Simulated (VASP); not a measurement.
# Which band structure is which?

ZnS and ZnSe in one structure type (F4̄3m), both calculated in VASP with the PBE functional. They differ in one element alone, S and Se, which stand in one column of the periodic table. Each panel has its zero at its own valence-band top.

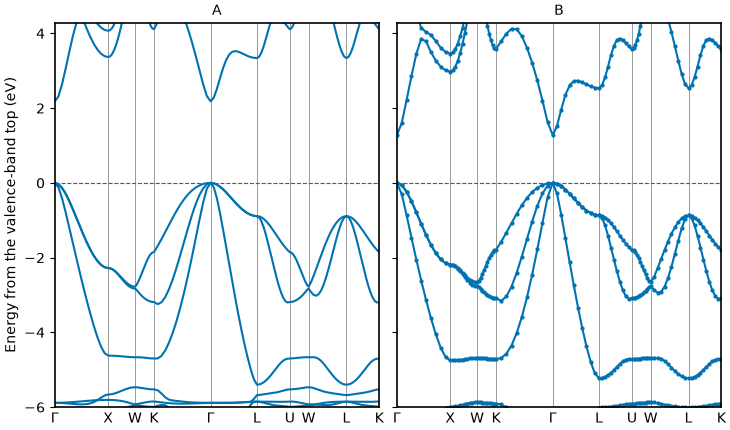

**Which panel shows which compound? The gap falls down the column in these runs.**

A is ZnS and B is ZnSe.

| compound | a (Å) | gap on the path (eV) | kind | valence top | conduction bottom |
| --- | --- | --- | --- | --- | --- |
| ZnS | 5.37 | 2.18 | direct | Γ | Γ |
| ZnSe | 5.67 | 1.28 | direct | Γ | Γ |

Both gaps are direct on this path. Spin–orbit coupling is left out, which matters most for the heaviest of them.

Run times and hardware (VASP, SCF and bands, 2 atoms), on shared hosts:

| level | formula | k-mesh | cutoff | hardware | wall time |
| --- | --- | --- | --- | --- | --- |
| PBE+D3(BJ) | ZnS | 7×7×7 | 400 eV | 2 MPI ranks of AMD EPYC 7R43 (Zen 3) | 44 s |
| PBE | ZnSe | 6×6×6 | 350 eV | 8 MPI ranks of AMD EPYC 9R45 (Zen 5) | 4 s |
